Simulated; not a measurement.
# CsPbCl₃: from ε₂ to the dielectric constant ε∞

CsPbCl₃ in the cubic space group Pm3̄m, a = 5.605 Å. The program computed the response with LDA, for independent particles, on a mesh of 4 × 4 × 4 k-points, with Gaussian lines of 0.25 eV full width.

By the Kramers–Kronig relation, ε₂ at all energies fixes ε₁ at zero, which with the ions held still is ε∞.

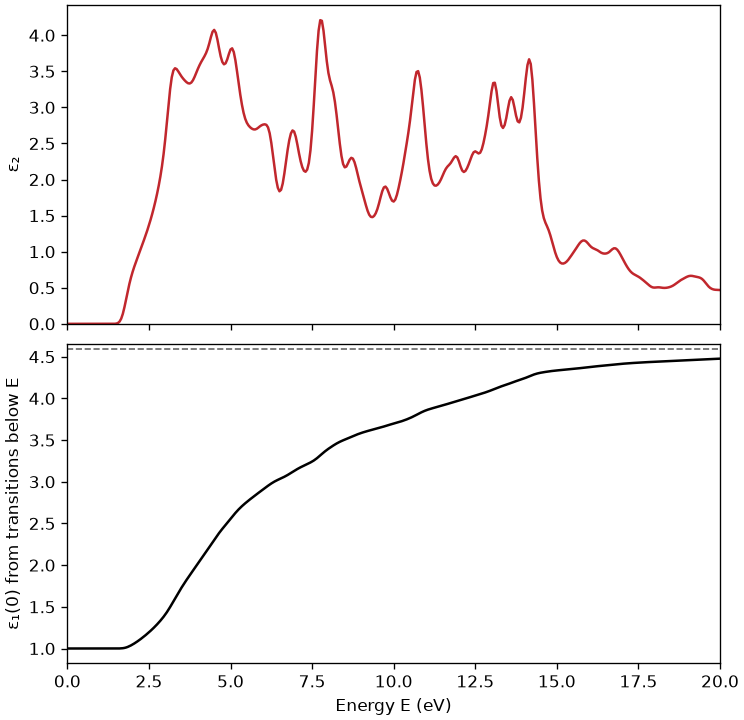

The lower curve adds up the transitions by ε₁(0) = 1 + (2/π) ∫ ε₂(E)/E dE, from zero to the energy on the axis. The dashed line marks where the run's own curve of ε₁ starts, 4.59. Half of what exceeds 1 is reached at 5.6 eV; transitions above 8 eV add 1.20. The integral ends at 4.48, so a small part comes from transitions beyond the plot. Weighted with E instead of 1/E, the same integral counts electrons: up to 20 eV it comes to 28.0 electrons for each CsPbCl₃.

Without local fields ε∞ as a rule comes out larger than with them. Excitons are missing, so measured absorption is stronger near its onset. Two errors of the gap work against each other: LDA as a rule makes it too small, and leaving out spin–orbit coupling, which is sizeable for Pb, as a rule makes it too large. As a pure bulk crystal this form is stable only at raised temperature.

Cost of the run (SCF and optical response, LDA, CsPbCl3, 5 atoms, k-mesh 4×4×4, cutoff 420 eV, dense mesh 4×4×4): 18 s of wall time on 4 threads of Arm Neoverse V1, shared host.
